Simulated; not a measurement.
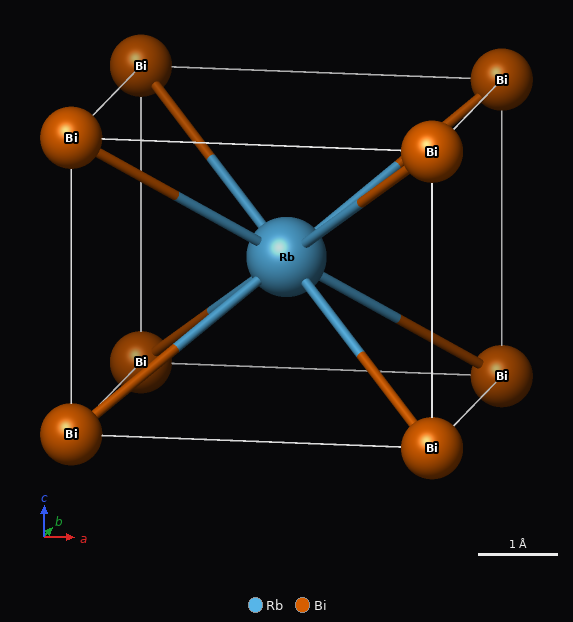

Figure 1. The input geometry (ball-and-stick view of the cell of the calculation, seen slightly off an axis).

# Single-point calculation of RbBi

The run: single-point calculation of RbBi (2 atoms in the cell). Method and program: DFT PBE, scalar-relativistic, plane waves, PAW (harder set), no spin polarisation.

The structure derives from a Materials Project entry. It belongs to a series of runs on one base structure; here: as before, with the keys of group search set back to the reference's.

**The input**
```yaml
crystal:
  lattice:
    - [4.685266, 0.0, 0.0]
    - [0.0, 4.685266, 0.0]
    - [0.0, 0.0, 3.858881]
  atoms:
    - { symbol: Rb, position: [0.5, 0.5, 0.5] }
    - { symbol: Bi, position: [0.0, 0.0, 0.0] }
basis: {}
kpoints:
  mp_grid: { grid: [4, 4, 4] }
hamiltonian:
  xc: pbe
  pseudopotentials: { kind: paw, source: dft }
scf:
  occupations: { method: tetrahedron }
  max_iter: 58
output:
  forces: true
  stress: true
  eigenvalues: true
```

Command:
```bash
dft run input.yaml --threads 1 --pin off --max-ram 1331MiB --backend cpu --events-out ev --progress --plain --runs-dir out
```

**Log**
```
Warning: output.forces, output.stress, relax.cell or npt_langevin: where a Kohn–Sham band that disperses or a degenerate level is filled in part under the method tetrahedron, the forces or the stress that this run publishes need not agree with its energy (scf.occupations.method in the input reference, under Limitations); prefer a smearing scheme for the forces or the stress
band count auto-derived: 21 (N_el = 32.0; filled up to band 16; 20 by the electrons, moments and atoms)
Engine: dft, x86_64-unknown-linux-gnu
Pseudopotentials: kind: paw
Pseudopotential: Rb, paw, valence charge 9, recommended cutoff 390 eV (normal), Rb.paw
Pseudopotential: Bi, paw, valence charge 23, recommended cutoff 500 eV (normal), Bi.paw
Functional definition: PBE
  parameter kappa = 0.804
  parameter beta = 0.06672455060314922
  exchange = pbe_x(kappa = kappa, mu = beta*pi^2/3)
  correlation = pbe_c(beta = beta)
Crystal: 2 atoms, lattice volume = 84.709 Å³
Basis set: ecut = 500 eV, 2111 PW (Γ), exchange–correlation on 72×72×60 points (8 copies of the dense FFT grid, shifted against one another)
Bands: 21, of which v1, the nominal top of the filled ones, is band 16 counted from 1 (15 counted from 0)
Symmetry: 16 space group operations
Space group: P4/mmm (ITA 123), of the structure as read, at distance tolerance 4.4e-5 Å
k-points: 18 of 64
Non-local potential: Rb, projectors of the file, l = 0: 3, l = 1: 3, l = 2: 2, l = 3: 2
Non-local potential: Bi, projectors of the file, l = 0: 3, l = 1: 3, l = 2: 3, l = 3: 2
PAW form: soft (Blöchl's): semilocal exchange-correlation on the pseudo side does not see the compensation charge
PAW one-centre angular grid: Rb, 194 points (default); XC on 64 Gauss nodes
PAW one-centre angular grid: Bi, 590 points (default); XC on 64 Gauss nodes
Initial density: superposition of atomic densities (chi_scale 0.1, normalization cell, long waves kept (reshape's long-wave potential 0.00 eV rms))
Initial wavefunctions: pseudopotential atomic-orbital guess
Functional: x = pbe(κ = 0.804, μ = 0.2195149727645171), c = pbe(β = 0.06672455060314922)
SCF iter   1: F=—  HF=-19348.397707 eV  |F-HF|=—  |Δ(HF+E_count)|=         —  Δρ=3.21e-2  dr2=2.06e0  ethr=3.10e-3  ⟨swp⟩=7.7  Hψ=2143  notcnv=0
preconditioner: auto → Kerker (q_TF=auto, 2.320 Å⁻¹)  [metal: no gap  n_scr=18 (ndim 8)  ℏωp=14.0 eV  f_vac=0.000]
SCF iter   2: F=—  HF=-19347.877557 eV  |F-HF|=—  |Δ(HF+E_count)|=   5.20e-1  Δρ=1.78e-2  dr2=8.01e-1  ethr=3.10e-3  ⟨swp⟩=3.7  Hψ=819  notcnv=0
SCF iter   3: F=—  HF=-19347.587264 eV  |F-HF|=—  |Δ(HF+E_count)|=   2.90e-1  Δρ=5.14e-3  dr2=6.74e-2  ethr=2.50e-3  ⟨swp⟩=4.2  Hψ=775  notcnv=0
SCF iter   4: F=—  HF=-19347.562377 eV  |F-HF|=—  |Δ(HF+E_count)|=   2.49e-2  Δρ=2.33e-3  dr2=6.96e-3  ethr=2.11e-4  ⟨swp⟩=3.4  Hψ=764  notcnv=0
SCF iter   5: F=—  HF=-19347.561560 eV  |F-HF|=—  |Δ(HF+E_count)|=   8.18e-4  Δρ=7.04e-4  dr2=6.30e-4  ethr=2.18e-5  ⟨swp⟩=3.2  Hψ=747  notcnv=0
SCF iter   6: F=—  HF=-19347.561668 eV  |F-HF|=—  |Δ(HF+E_count)|=   1.09e-4  Δρ=1.84e-4  dr2=4.97e-5  ethr=1.97e-6  ⟨swp⟩=3.8  Hψ=701  notcnv=0
SCF iter   7: F=—  HF=-19347.561686 eV  |F-HF|=—  |Δ(HF+E_count)|=   1.75e-5  Δρ=8.06e-5  dr2=5.60e-6  ethr=1.55e-7  ⟨swp⟩=3.8  Hψ=747  notcnv=0
SCF iter   8: F=—  HF=-19347.561681 eV  |F-HF|=—  |Δ(HF+E_count)|=   5.00e-6  Δρ=3.47e-5  dr2=7.11e-7  ethr=1.75e-8  ⟨swp⟩=3.3  Hψ=882  notcnv=0
SCF iter   9: F=-19347.561677 eV  HF=-19347.561676 eV  |F-HF|=3.07e-8  |Δ(HF+E_count)|=   4.34e-6  Δρ=5.24e-6  dr2=4.55e-8  ethr=3.13e-10  ⟨swp⟩=5.6  Hψ=1537  notcnv=0
SCF 1 converged in 9 iterations: F = -19347.561677 eV  dr2 = 4.55e-8
  greatest PAW one-centre occupation: 1.000 electrons in one spin orbital (limit 2), on the Bi atom at site 1 (counted from 0), in its partial waves of l = 0
SCF converged after 9 iterations
Stability not checked: this state was not tested for a lower state beside it, because cold or Methfessel-Paxton smearing, or corrected tetrahedra, fill the levels in a way that the test cannot read (fill_not_monotonic; see scf.lower_state_search)
Free energy (F): -19347.561677 eV
Harris-Foulkes:  -19347.561676 eV  (|F-HF|=3.07e-8)
Internal energy: -19347.558092 eV  (E = F + TS)
E sigma→0 (E₀):  -19347.561677 eV
Entropy (-TS):   -0.003585 eV (-1.792 meV/atom)
Fermi energy:    6.358267 eV
--- Per-component energies (eV) ---
  E_band       = -1007.841516
  E_kinetic    = 759.319636
  E_local      = -6799.973166  (includes V_loc(G=0)·N_el)
  E_nonlocal   = 1327.316513
  E_hartree    = 2605.070762
  E_xc         = -851.325032
  E_vxc        = -392.319555  (∫ρ·V_xc dr)
  E_paw        = -13021.754462  (= ΣΔE_a)
  E_vpaw       = -1112.329462  (= ΣTr[D̂ρ^β])
  E_aug_tail   = 0.000018  (compensation charges beyond the density's cutoff)
  E_ewald      = -3366.212361
  E_smearing   = -0.003585  (= −TS)
  E_closure    = -0.000000  (closes the sum)
  Σ components = -19347.561677   (vs F -19347.561677, Δ=0.00e0)
--- Forces (eV/Å), atoms counted from 1 ---
  atom   1  Rb     0.00000000    -0.00000000     0.00000000
  atom   2  Bi     0.00000000    -0.00000000     0.00000000
  max |Σ_I F_I| component: 3.35e-30 eV/Å
--- Stress (GPa, compression-positive) ---
       -0.198504       0.000000       0.000000
        0.000000      -0.198504       0.000000
        0.000000       0.000000      -0.279036
  P = ⅓ Tr σ = -0.2253 GPa (-2.253 kbar)
--- Band table (eV; the first three rows and the last of 18) ---
  k-point 0: bands = ["-146.1398", "-84.2735", "-84.2359", "-84.2359", "-20.5056", "-15.6968", "-15.6622", "-15.6622", "-15.6440", "-15.6326", "-4.6004", "-4.6004", "-4.4230", "-3.8518", "6.7480", "6.7480", "8.6731", "8.7588", "9.1964", "10.4971", "12.8413"]
  k-point 1: bands = ["-146.1398", "-84.2736", "-84.2359", "-84.2359", "-20.4845", "-15.6704", "-15.6698", "-15.6698", "-15.6433", "-15.6318", "-4.8398", "-4.5570", "-4.5570", "-3.3768", "5.6720", "6.9115", "6.9115", "9.7479", "9.8948", "12.8760", "13.1966"]
  k-point 2: bands = ["-146.1398", "-84.2736", "-84.2359", "-84.2359", "-20.4631", "-15.6775", "-15.6775", "-15.6439", "-15.6426", "-15.6310", "-5.1443", "-4.5128", "-4.5128", "-2.9152", "3.9917", "7.0593", "7.0593", "10.9126", "11.5823", "12.2877", "13.0777"]
  k-point 17: bands = ["-146.1398", "-84.2736", "-84.2359", "-84.2359", "-20.4552", "-15.6792", "-15.6792", "-15.6460", "-15.6406", "-15.6226", "-4.9576", "-4.6098", "-4.6098", "-2.8594", "4.5637", "5.3989", "5.3989", "11.2382", "11.2382", "12.1856", "13.8383"]
```

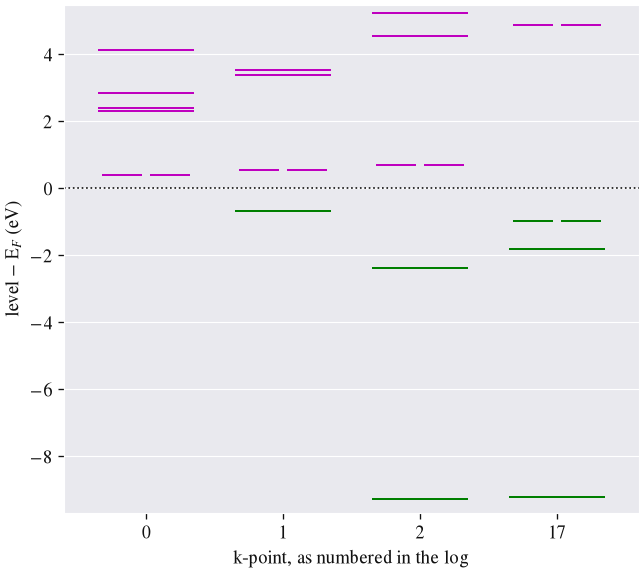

Figure 2. Kohn–Sham levels near the Fermi level (dotted) at the few k-points that the log prints; levels within 0.02 eV of each other stand side by side. The system is metallic on the full mesh.

**Results in brief**

```json
{"quantity": "outcome", "value": "converged"}
{"quantity": "space group (tolerance 0.01 Å)", "value": "P4/mmm (123)"}
{"quantity": "electrons treated", "value": "32"}
{"quantity": "free energy", "value": "−19347.5617 eV"}
{"quantity": "Fermi energy", "value": "6.358 eV"}
{"quantity": "gap on the k-point mesh", "value": "none (metallic)"}
{"quantity": "pressure", "value": "−0.23 GPa"}
{"quantity": "largest force (length of the vector)", "value": "under 0.001 eV/Å"}
{"quantity": "hardware", "value": "1 thread of an x86-64 CPU, shared host"}
{"quantity": "wall time", "value": "6.2 s"}
{"quantity": "peak memory", "value": "0.36 GiB"}
```

**Notes**

Warnings of the run: forces and stress from tetrahedron occupations may miss the slope of the energy. Spin–orbit coupling is left out, which matters for Bi.
